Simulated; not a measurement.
# H on the O site in VO₂F: how the atoms around it move

H on the O site in VO₂F, a crystal with space group Cc: charge state +2, in a supercell of 64 atoms whose total spin moment was set to 1 μB. The atoms were relaxed with PBEsol.

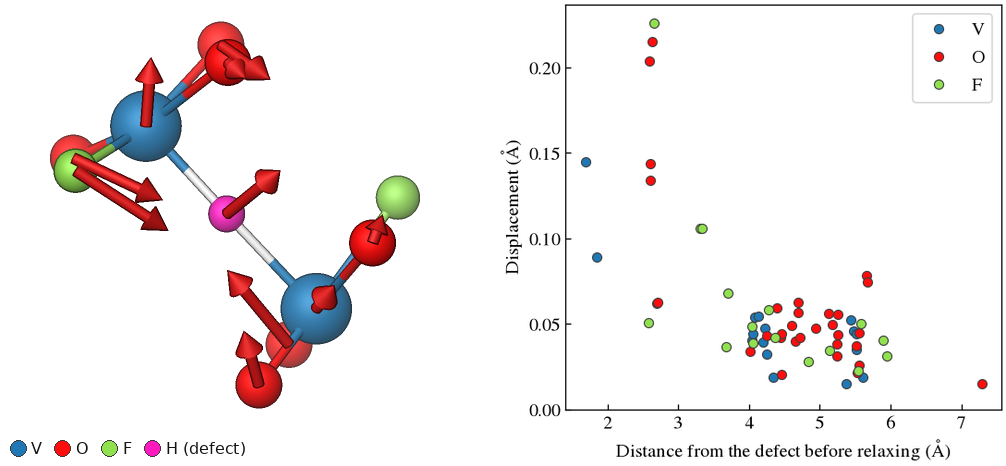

Left: the surroundings of the defect before relaxing, with arrows 7 times as long as the displacements. Right: how far each other atom moves.

The nearest neighbours of the H atom are two V. Their distance from it grows from 1.77 to 1.82 Å on average. Most of their motion is sideways. H itself leaves the site's centre by 0.19 Å. The largest displacement of another atom is 0.23 Å; beyond 5.1 Å, half the shortest distance between a defect and its periodic image, no atom moves by more than 0.08 Å.

Run time: 7.8 min on 4 threads of Arm Neoverse V1, shared host (relaxation of atoms, PBEsol, spin-polarised, V16HO31F16, 64 atoms, charge +2, k-mesh 1×1×1, cutoff 420 eV).
